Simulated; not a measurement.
# K2Se: band edges against volume, part 2 of 3

Wanted: the band edges of K2Se over a range of volumes. The cell was relaxed beforehand at this level; its volume lies 8.4 % under that of the starting entry.

DFT LDA, scalar-relativistic, plane waves, PAW.

So far, gap on the ground-state mesh (eV): step 2 (tighter thresholds) 2.07; step 3 (another volume, V/V0 1.06) 1.95.

### Step 5. Effective masses, V/V0 1.06

The curvature is taken from levels at small steps around each extremum, in 13 directions and at two step lengths.

input.yaml reads:

```yaml
crystal:
  lattice:
    - [0.0, 3.800430317, 3.800430317]
    - [3.800430317, 0.0, 3.800430317]
    - [3.800430317, 3.800430317, 0.0]
  atoms:
    - { symbol: K, position: [0.25, 0.25, 0.25] }
    - { symbol: K, position: [0.75, 0.75, 0.75] }
    - { symbol: Se, position: [0.0, 0.0, 0.0] }
kpoints:
  mp_grid: { grid: [6, 6, 6] }
hamiltonian:
  xc: lda
scf:
  occupations: { method: gaussian, width: 0.01 }
  n_extra_bands: 9
output:
  eigenvalues: true
  eigenstates:
    kpoints:
      - [0.0, 0.0, 0.0]
      - [0.0, 0.004838858, 0.004838858]
      - [0.004838858, 0.0, 0.004838858]
      - [0.004838858, 0.004838858, 0.0]
      - [0.003421589, 0.003421589, 0.006843179]
      - [-0.003421589, 0.003421589, 0.0]
      - [0.003421589, 0.006843179, 0.003421589]
      - [-0.003421589, 0.0, 0.003421589]
      [... 98 more points cut here ...]
checkpoint:
  read: start.run
  write: ck
  compress: false
  write_wavefunctions: false
  write_every: 100000
```

Launch:

```console
$ dft run input.yaml --threads 4 --pin off --max-ram 8192MiB --backend cpu --events-out ev --progress --plain --runs-dir out
```

Numbers of over 12 decimals in the logs are rounded to 6 here.

Output:

```text
[...]
Crystal: 3 atoms, lattice volume = 109.781 Å³
Basis set: ecut = 420 eV, 2109 PW (Γ)
Bands: 26, of which v1, the nominal top of the filled ones, is band 17 counted from 1 (16 counted from 0)
Symmetry: 48 space group operations
[...]
k-points: 16 of 216
[...]
SCF iter   2: F=-8379.158172 eV  HF=-8379.158172 eV  |F-HF|=6.33e-10  |Δ(HF+E_count)|=   4.82e-9  Δρ=2.22e-6  dr2=1.88e-9  ethr=4.74e-11  ⟨swp⟩=3.5  Hψ=1162  notcnv=0
SCF 1 converged in 2 iterations: F = -8379.158172 eV  dr2 = 1.88e-9
[...]
SCF converged after 2 iterations
Free energy (F): -8379.158172 eV
[...]
Internal energy: -8379.158172 eV  (E = F + TS)
E sigma→0 (E₀):  -8379.158172 eV
Fermi energy:    3.685290 eV
[...]
--- Band table (eV; the first three rows and the last of 16) ---
  k-point 0: bands = [... 13 lower, -7.4134, 2.5403, 2.5403, 2.5403, 4.6627, 7.8682, 7.8682, 9.9579, ... 5 higher]
  k-point 1: bands = [... 13 lower, -7.3602, 2.3088, 2.5704, 2.5704, 5.2591, 7.8890, 7.8890, 9.3218, ... 5 higher]
  k-point 2: bands = [... 13 lower, -7.2610, 2.0585, 2.6308, 2.6308, 6.3067, 8.0060, 8.0060, 8.2042, ... 5 higher]
  k-point 15: bands = [... 13 lower, -7.1681, 2.0651, 2.4813, 2.6913, 6.0706, 7.7907, 8.5079, 9.1138, ... 5 higher]
```

The job ended after 3 s (4 threads of Arm Neoverse V1, shared host; peak memory 0.4 GiB; 11 s of CPU time).

Numbers from this step:

```
gap                             : 1.955 eV
least direct gap at the extrema : 2.122 eV
```

Principal masses from central differences at 0.008 and 0.03 1/Å; none where several bands meet, where no mass tensor could be fitted or where the gap at the point is too small for a parabola. Band extrema:

| band | point | k1 | k2 | k3 | valleys in the zone | degeneracy | E - E_VBM (eV) | direct gap there (eV) | m1 (m_e) | m2 (m_e) | m3 (m_e) | DOS mass of one valley (m_e) | conductivity mass (m_e) | non-parabolicity (1/eV) |
| --- | --- | --- | --- | --- | --- | --- | --- | --- | --- | --- | --- | --- | --- | --- |
| conduction | Γ | 0 | 0 | 0 | 1 | 1 | 1.955 | 2.122 | 0.301 | 0.301 | 0.301 | 0.301 | 0.301 | - |
| valence | X | 0 | -0.5 | -0.5 | 3 | 2 | 0 | 3.187 | - | - | - | - | - | - |

Cartesian directions of the cell. Directional masses, by row:

| band | point | branch from the edge | offset from the edge (eV) | m along 100 (m_e) | m along 010 (m_e) | m along 001 (m_e) | m along 110 (m_e) | m along 101 (m_e) | m along 011 (m_e) | m along 111 (m_e) |
| --- | --- | --- | --- | --- | --- | --- | --- | --- | --- | --- |
| conduction | Γ | 1 | 0 | 0.301 | 0.301 | 0.301 | 0.301 | 0.301 | 0.301 | 0.301 |
| valence | X | 1 | 0 | 6.92 | 12.1 | 12.1 | 8.75 | 8.75 | 59.8 | 16.9 |
| valence | X | 2 | 0 | 6.92 | 1.13 | 1.13 | 1.94 | 1.94 | 1.05 | 1.46 |

Band alignment, in eV, zero at the valence-band maximum:

|  | energy (eV) |
| --- | --- |
| conduction Γ | 1.96 |
| valence X | 0.00 |
| valence X | 0.00 |

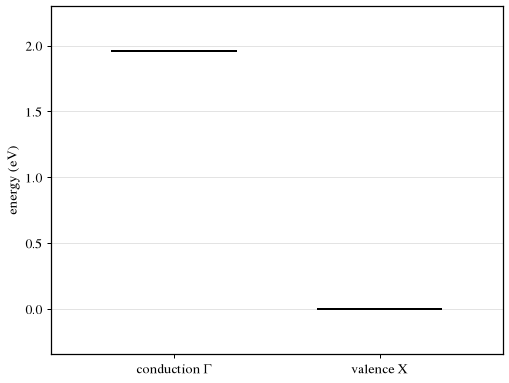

Band alignment.

At V/V0 = 1.06 the gap is 1.95 eV, from X to Γ.

### Step 6. Another volume, V/V0 1.03

The next volume of the series.

The cell differs from the one that the last finished run ended in (a 5.375 → 5.323 Å, b 5.375 → 5.323 Å, c 5.375 → 5.323 Å).

input.yaml reads:

```yaml
crystal:
  lattice:
    - [0.0, 3.7642335432, 3.7642335432]
    - [3.7642335432, 0.0, 3.7642335432]
    - [3.7642335432, 3.7642335432, 0.0]
  atoms:
    - { symbol: K, position: [0.25, 0.25, 0.25] }
    - { symbol: K, position: [0.75, 0.75, 0.75] }
    - { symbol: Se, position: [0.0, 0.0, 0.0] }
kpoints:
  mp_grid: { grid: [6, 6, 6] }
hamiltonian:
  xc: lda
scf:
  occupations: { method: gaussian, width: 0.02 }
output:
  forces: true
  stress: true
  eigenvalues: true
```

Output:

```text
[...]
Crystal: 3 atoms, lattice volume = 106.674 Å³
Basis set: ecut = 420 eV, 2085 PW (Γ)
Bands: 21, of which v1, the nominal top of the filled ones, is band 17 counted from 1 (16 counted from 0)
Symmetry: 48 space group operations
[...]
k-points: 16 of 216
[...]
P = ⅓ Tr σ = -0.5730 GPa (-5.730 kbar)
--- Band table (eV; the first three rows and the last of 16) ---
  k-point 0: bands = [... 13 lower, -7.2380, 2.7124, 2.7124, 2.7124, 4.9203, 8.0672, 8.0672, 10.2500]
  k-point 1: bands = [... 13 lower, -7.1770, 2.4815, 2.7461, 2.7461, 5.5292, 8.0948, 8.0948, 9.5969]
  k-point 2: bands = [... 13 lower, -7.0646, 2.2345, 2.8139, 2.8139, 6.5931, 8.2280, 8.2280, 8.4857]
  k-point 15: bands = [... 13 lower, -6.9618, 2.2394, 2.6723, 2.8912, 6.2667, 8.0457, 8.7806, 9.3903]
[key lines of the parts left out:]
SCF converged after 6 iterations
Free energy (F): -8379.174080 eV
Fermi energy:    3.914132 eV
```

Wall time 0.7 s (4 threads); peak memory 0.35 GiB; 2.1 s of CPU time.

The run ends at a pressure of -0.57 GPa.

### Step 7. Band mesh and path, V/V0 1.03

input.yaml, the sections that differ from step 6:

```yaml
kpoints:
  mp_grid: { grid: [6, 6, 6] }
  band_path:
    path:
      - [[0.0, 0.0, 0.0], [0.5, 0.0, 0.5], [0.625, 0.25, 0.625]]
      - [[0.375, 0.375, 0.75], [0.0, 0.0, 0.0], [0.5, 0.5, 0.5], [0.5, 0.25, 0.75], [0.5, 0.0, 0.5]]
    npoints: 8
scf:
  occupations: { method: gaussian, width: 0.01 }
  n_extra_bands: 9
output:
  eigenvalues: true
  boltztrap: { nscf_kmesh: [10, 10, 10] }
checkpoint:
  read: start.run
  write: ck
  compress: false
  write_wavefunctions: false
  write_every: 100000
# crystal, hamiltonian: as in step 6
```

Output:

```text
[...]
Crystal: 3 atoms, lattice volume = 106.674 Å³
Basis set: ecut = 420 eV, 2085 PW (Γ)
Bands: 26, of which v1, the nominal top of the filled ones, is band 17 counted from 1 (16 counted from 0)
Symmetry: 48 space group operations
[...]
k-points: 16 of 216
[...]
--- Band table (eV; the first three rows and the last of 16) ---
  k-point 0: bands = [... 13 lower, -7.2380, 2.7124, 2.7124, 2.7124, 4.9203, 8.0672, 8.0672, 10.2500, ... 5 higher]
  k-point 1: bands = [... 13 lower, -7.1770, 2.4815, 2.7461, 2.7461, 5.5292, 8.0948, 8.0948, 9.5969, ... 5 higher]
  k-point 2: bands = [... 13 lower, -7.0646, 2.2345, 2.8139, 2.8139, 6.5931, 8.2280, 8.2280, 8.4857, ... 5 higher]
  k-point 15: bands = [... 13 lower, -6.9618, 2.2394, 2.6723, 2.8912, 6.2667, 8.0457, 8.7806, 9.3903, ... 5 higher]
[key lines of the parts left out:]
SCF converged after 2 iterations
Free energy (F): -8379.174080 eV
Fermi energy:    3.913996 eV
```

It took 2.3 s on 4 threads; peak memory 0.35 GiB; 8.1 s of CPU time.

### Step 8. Effective masses, V/V0 1.03

input.yaml, the sections that differ from step 7:

```yaml
kpoints:
  mp_grid: { grid: [6, 6, 6] }
output:
  eigenvalues: true
  eigenstates:
    kpoints:
      - [0.0, 0.0, 0.0]
      - [0.0, 0.004792771, 0.004792771]
      - [0.004792771, 0.0, 0.004792771]
      - [0.004792771, 0.004792771, 0.0]
      - [0.003389001, 0.003389001, 0.006778002]
      - [-0.003389001, 0.003389001, 0.0]
      - [0.003389001, 0.006778002, 0.003389001]
      - [-0.003389001, 0.0, 0.003389001]
      [... 98 more points cut here ...]
# crystal, hamiltonian, scf, checkpoint: as in step 7
```

Output:

```text
[...]
Crystal: 3 atoms, lattice volume = 106.674 Å³
Basis set: ecut = 420 eV, 2085 PW (Γ)
Bands: 26, of which v1, the nominal top of the filled ones, is band 17 counted from 1 (16 counted from 0)
Symmetry: 48 space group operations
[...]
k-points: 16 of 216
[...]
--- Band table (eV; the first three rows and the last of 16) ---
  k-point 0: bands = [... 13 lower, -7.2380, 2.7124, 2.7124, 2.7124, 4.9203, 8.0672, 8.0672, 10.2500, ... 5 higher]
  k-point 1: bands = [... 13 lower, -7.1770, 2.4815, 2.7461, 2.7461, 5.5292, 8.0948, 8.0948, 9.5969, ... 5 higher]
  k-point 2: bands = [... 13 lower, -7.0646, 2.2345, 2.8139, 2.8139, 6.5931, 8.2280, 8.2280, 8.4857, ... 5 higher]
  k-point 15: bands = [... 13 lower, -6.9618, 2.2394, 2.6723, 2.8912, 6.2667, 8.0457, 8.7806, 9.3903, ... 5 higher]
[key lines of the parts left out:]
SCF converged after 2 iterations
Free energy (F): -8379.174080 eV
Fermi energy:    3.913996 eV
```

The job ended after 2.9 s (4 threads; peak memory 0.4 GiB; 11 s of CPU time).

At V/V0 = 1.03 the gap is 2.01 eV, from X to Γ, against 1.95 eV (X to Γ) at 1.06.

### Step 9. Another volume, V/V0 0.97

The next volume of the series.

The cell differs from the one that the last finished run ended in (a 5.323 → 5.218 Å, b 5.323 → 5.218 Å, c 5.323 → 5.218 Å).

input.yaml reads:

```yaml
crystal:
  lattice:
    - [0.0, 3.689674575, 3.689674575]
    - [3.689674575, 0.0, 3.689674575]
    - [3.689674575, 3.689674575, 0.0]
  atoms:
    - { symbol: K, position: [0.25, 0.25, 0.25] }
    - { symbol: K, position: [0.75, 0.75, 0.75] }
    - { symbol: Se, position: [0.0, 0.0, 0.0] }
kpoints:
  mp_grid: { grid: [6, 6, 6] }
hamiltonian:
  xc: lda
scf:
  occupations: { method: gaussian, width: 0.02 }
output:
  forces: true
  stress: true
  eigenvalues: true
```

Output:

```text
[...]
Crystal: 3 atoms, lattice volume = 100.460 Å³
Basis set: ecut = 420 eV, 1989 PW (Γ)
Bands: 21, of which v1, the nominal top of the filled ones, is band 17 counted from 1 (16 counted from 0)
Symmetry: 48 space group operations
[...]
k-points: 16 of 216
[...]
P = ⅓ Tr σ = 0.6625 GPa (6.625 kbar)
--- Band table (eV; the first three rows and the last of 16) ---
  k-point 0: bands = [... 13 lower, -6.8517, 3.0907, 3.0907, 3.0907, 5.4874, 8.4978, 8.4978, 10.8881]
  k-point 1: bands = [... 13 lower, -6.7707, 2.8627, 3.1329, 3.1329, 6.1228, 8.5407, 8.5407, 10.1928]
  k-point 2: bands = [... 13 lower, -6.6255, 2.6260, 3.2184, 3.2184, 7.2173, 8.7094, 8.7094, 9.1007]
  k-point 15: bands = [... 13 lower, -6.5002, 2.6268, 3.0973, 3.3364, 6.6931, 8.5969, 9.3579, 9.9763]
[key lines of the parts left out:]
SCF converged after 6 iterations
Free energy (F): -8379.173653 eV
Fermi energy:    4.419986 eV
```

It took 0.68 s on 4 threads; peak memory 0.35 GiB; 2.1 s of CPU time.

The run ends at a pressure of 0.66 GPa.

### Step 10. Band mesh and path, V/V0 0.97

input.yaml, the sections that differ from step 9:

```yaml
kpoints:
  mp_grid: { grid: [6, 6, 6] }
  band_path:
    path:
      - [[0.0, 0.0, 0.0], [0.5, 0.0, 0.5], [0.625, 0.25, 0.625]]
      - [[0.375, 0.375, 0.75], [0.0, 0.0, 0.0], [0.5, 0.5, 0.5], [0.5, 0.25, 0.75], [0.5, 0.0, 0.5]]
    npoints: 8
scf:
  occupations: { method: gaussian, width: 0.01 }
  n_extra_bands: 9
output:
  eigenvalues: true
  boltztrap: { nscf_kmesh: [10, 10, 10] }
checkpoint:
  read: start.run
  write: ck
  compress: false
  write_wavefunctions: false
  write_every: 100000
# crystal, hamiltonian: as in step 9
```

Output:

```text
[...]
Crystal: 3 atoms, lattice volume = 100.460 Å³
Basis set: ecut = 420 eV, 1989 PW (Γ)
Bands: 26, of which v1, the nominal top of the filled ones, is band 17 counted from 1 (16 counted from 0)
Symmetry: 48 space group operations
[...]
k-points: 16 of 216
[...]
--- Band table (eV; the first three rows and the last of 16) ---
  k-point 0: bands = [... 13 lower, -6.8519, 3.0905, 3.0905, 3.0905, 5.4874, 8.4978, 8.4978, 10.8881, ... 5 higher]
  k-point 1: bands = [... 13 lower, -6.7710, 2.8626, 3.1327, 3.1327, 6.1227, 8.5407, 8.5407, 10.1928, ... 5 higher]
  k-point 2: bands = [... 13 lower, -6.6257, 2.6259, 3.2182, 3.2182, 7.2172, 8.7094, 8.7094, 9.1007, ... 5 higher]
  k-point 15: bands = [... 13 lower, -6.5004, 2.6267, 3.0972, 3.3363, 6.6931, 8.5969, 9.3579, 9.9764, ... 5 higher]
[key lines of the parts left out:]
SCF converged after 2 iterations
Free energy (F): -8379.173653 eV
Fermi energy:    4.419771 eV
```

Elapsed: 2.2 s, on 4 threads; peak memory 0.34 GiB; 7.9 s of CPU time.

The electronic bands at the labelled points (eV, zero at the Fermi level of the run; v1 is the highest filled band, c1 the lowest empty one):

| point | v3 | v2 | v1 | c1 | c2 | c3 | c4 |
| --- | --- | --- | --- | --- | --- | --- | --- |
| Γ | -1.33 | -1.33 | -1.33 | 1.07 | 4.08 | 4.08 | 6.47 |
| X | -2.02 | -1.07 | -1.07 | 2.10 | 3.86 | 5.23 | 5.87 |
| U | -1.77 | -1.34 | -1.09 | 2.36 | 4.13 | 5.29 | 5.36 |
| jump to K | -1.77 | -1.34 | -1.09 | 2.36 | 4.13 | 5.29 | 5.36 |
| Γ | -1.33 | -1.33 | -1.33 | 1.07 | 4.08 | 4.08 | 6.47 |
| L | -1.85 | -1.16 | -1.16 | 3.61 | 3.68 | 4.44 | 4.44 |
| W | -1.56 | -1.56 | -1.09 | 2.34 | 4.53 | 4.53 | 5.36 |
| X | -2.02 | -1.07 | -1.07 | 2.10 | 3.86 | 5.23 | 5.87 |

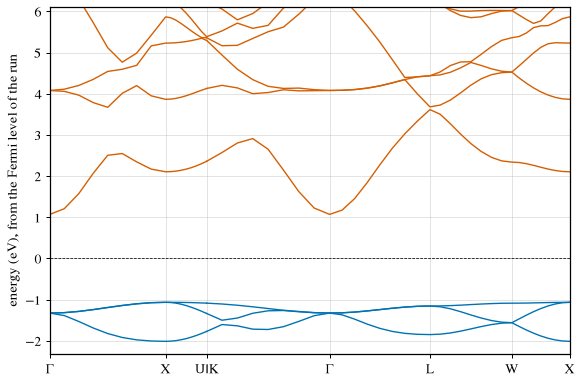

Electronic bands along the path; lines of filled and empty bands in two colours.

The path shows an indirect gap of 2.14 eV (valence top at X, conduction bottom at Γ). The least direct gap is 2.40 eV.

### Step 11. Curvature at the band edges, V/V0 0.97

input.yaml, the sections that differ from step 10:

```yaml
kpoints:
  mp_grid: { grid: [6, 6, 6] }
output:
  eigenvalues: true
  eigenstates:
    kpoints:
      - [0.0, 0.0, 0.0]
      - [0.0, 0.00469784, 0.00469784]
      - [0.00469784, 0.0, 0.00469784]
      - [0.00469784, 0.00469784, 0.0]
      - [0.003321874, 0.003321874, 0.006643748]
      - [-0.003321874, 0.003321874, 0.0]
      - [0.003321874, 0.006643748, 0.003321874]
      - [-0.003321874, 0.0, 0.003321874]
      [... 98 more points cut here ...]
# crystal, hamiltonian, scf, checkpoint: as in step 10
```

Output:

```text
[...]
Crystal: 3 atoms, lattice volume = 100.460 Å³
Basis set: ecut = 420 eV, 1989 PW (Γ)
Bands: 26, of which v1, the nominal top of the filled ones, is band 17 counted from 1 (16 counted from 0)
Symmetry: 48 space group operations
[...]
k-points: 16 of 216
[...]
--- Band table (eV; the first three rows and the last of 16) ---
  k-point 0: bands = [... 13 lower, -6.8519, 3.0905, 3.0905, 3.0905, 5.4874, 8.4978, 8.4978, 10.8881, ... 5 higher]
  k-point 1: bands = [... 13 lower, -6.7710, 2.8626, 3.1327, 3.1327, 6.1227, 8.5407, 8.5407, 10.1928, ... 5 higher]
  k-point 2: bands = [... 13 lower, -6.6257, 2.6259, 3.2182, 3.2182, 7.2172, 8.7094, 8.7094, 9.1007, ... 5 higher]
  k-point 15: bands = [... 13 lower, -6.5004, 2.6267, 3.0972, 3.3363, 6.6931, 8.5969, 9.3579, 9.9764, ... 5 higher]
[key lines of the parts left out:]
SCF converged after 2 iterations
Free energy (F): -8379.173653 eV
Fermi energy:    4.419771 eV
```

Wall time 2.9 s (4 threads); peak memory 0.39 GiB; 10 s of CPU time.

Principal masses from central differences at 0.008 and 0.03 1/Å; none where several bands meet, where no mass tensor could be fitted or where the gap at the point is too small for a parabola. Band extrema:

| band | point | k1 | k2 | k3 | valleys in the zone | degeneracy | E - E_VBM (eV) | direct gap there (eV) | m1 (m_e) | m2 (m_e) | m3 (m_e) | DOS mass of one valley (m_e) | conductivity mass (m_e) | non-parabolicity (1/eV) |
| --- | --- | --- | --- | --- | --- | --- | --- | --- | --- | --- | --- | --- | --- | --- |
| conduction | Γ | 0 | 0 | 0 | 1 | 1 | 2.135 | 2.397 | 0.301 | 0.301 | 0.301 | 0.301 | 0.301 | - |
| valence | X | 0 | -0.5 | -0.5 | 3 | 2 | 0 | 3.17 | - | - | - | - | - | - |

At V/V0 = 0.97 the gap is 2.14 eV, from X to Γ, against 2.01 eV (X to Γ) at 1.03.

### Step 12. Another volume, V/V0 0.94

The next volume of the series.

The cell differs from the one that the last finished run ended in (a 5.218 → 5.164 Å, b 5.218 → 5.164 Å, c 5.218 → 5.164 Å).

input.yaml reads:

```yaml
crystal:
  lattice:
    - [0.0, 3.6512376697, 3.6512376697]
    - [3.6512376697, 0.0, 3.6512376697]
    - [3.6512376697, 3.6512376697, 0.0]
  atoms:
    - { symbol: K, position: [0.25, 0.25, 0.25] }
    - { symbol: K, position: [0.75, 0.75, 0.75] }
    - { symbol: Se, position: [0.0, 0.0, 0.0] }
kpoints:
  mp_grid: { grid: [6, 6, 6] }
hamiltonian:
  xc: lda
scf:
  occupations: { method: gaussian, width: 0.02 }
output:
  forces: true
  stress: true
  eigenvalues: true
```

Output:

```text
[...]
Crystal: 3 atoms, lattice volume = 97.353 Å³
Basis set: ecut = 420 eV, 1917 PW (Γ)
Bands: 21, of which v1, the nominal top of the filled ones, is band 17 counted from 1 (16 counted from 0)
Symmetry: 48 space group operations
[...]
k-points: 16 of 216
[...]
P = ⅓ Tr σ = 1.4503 GPa (14.503 kbar)
--- Band table (eV; the first three rows and the last of 16) ---
  k-point 0: bands = [... 13 lower, -6.6387, 3.2988, 3.2988, 3.2988, 5.8001, 8.7314, 8.7314, 11.2375]
  k-point 1: bands = [... 13 lower, -6.5449, 3.0734, 3.3460, 3.3460, 6.4494, 8.7827, 8.7827, 10.5166]
  k-point 2: bands = [... 13 lower, -6.3794, 2.8443, 3.4421, 3.4421, 7.5574, 8.9710, 8.9710, 9.4381]
  k-point 15: bands = [... 13 lower, -6.2416, 2.8426, 3.3342, 3.5846, 6.9256, 8.8955, 9.6642, 10.2891]
[key lines of the parts left out:]
SCF converged after 6 iterations
Free energy (F): -8379.153383 eV
Fermi energy:    4.700255 eV
```

Wall time 0.68 s (4 threads); peak memory 0.34 GiB; 2.1 s of CPU time.

The run ends at a pressure of 1.45 GPa.

(Part 2 of 3 ends here.)

[Launcher and loader lines and one remark on files are left out of these logs.]

[Logs are printed without paths, hosts, clocks, repeated set-up lines and the standing remarks that a program may print on its own settings, such as how far it seeks lower states.]

[Hosts, paths, dates, database ids (printed as entryN), source tags and the programs' standing remarks are cut or masked in the printed files.]
